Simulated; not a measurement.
# Relaxation around As on the Si site in Si₃N₄

As on the Si site in Si₃N₄, a crystal with space group P6₃/m: charge state −1, in a supercell of 126 atoms. The atoms were relaxed with PBEsol.

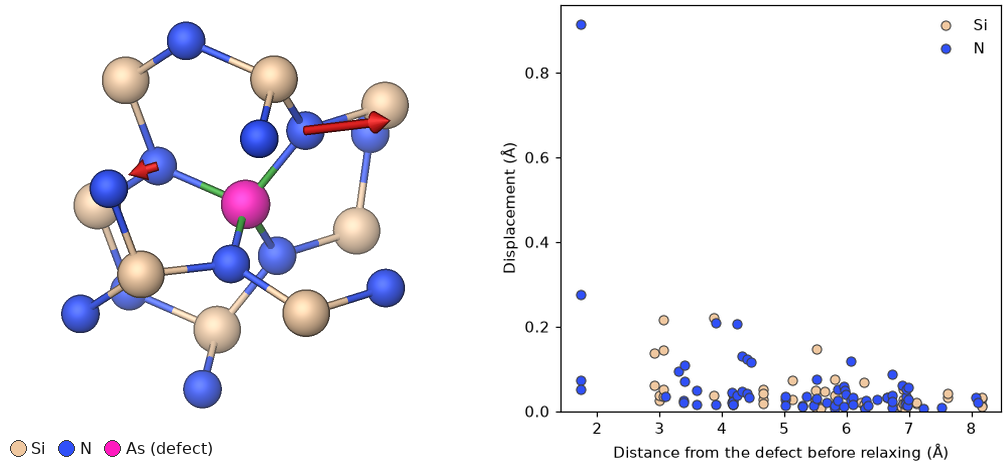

Left: the surroundings of the defect before relaxing, with arrows 2 times as long as the displacements. Right: how far each other atom moves.

The nearest neighbours of the As atom are four N. Their distance from it grows from 1.74 to 2.01 Å on average. They don't all do so alike: afterwards they lie between 1.87 and 2.41 Å away. As itself leaves the site's centre by 0.18 Å. The largest displacement of another atom is 0.92 Å; beyond 4.4 Å, half the shortest distance between a defect and its periodic image, no atom moves by more than 0.15 Å.

The run (relaxation of atoms, PBEsol, Si53AsN72, 126 atoms, charge -1, k-mesh 1×1×1, cutoff 420 eV) took 9.9 min on 4 threads of Arm Neoverse V1, shared host.
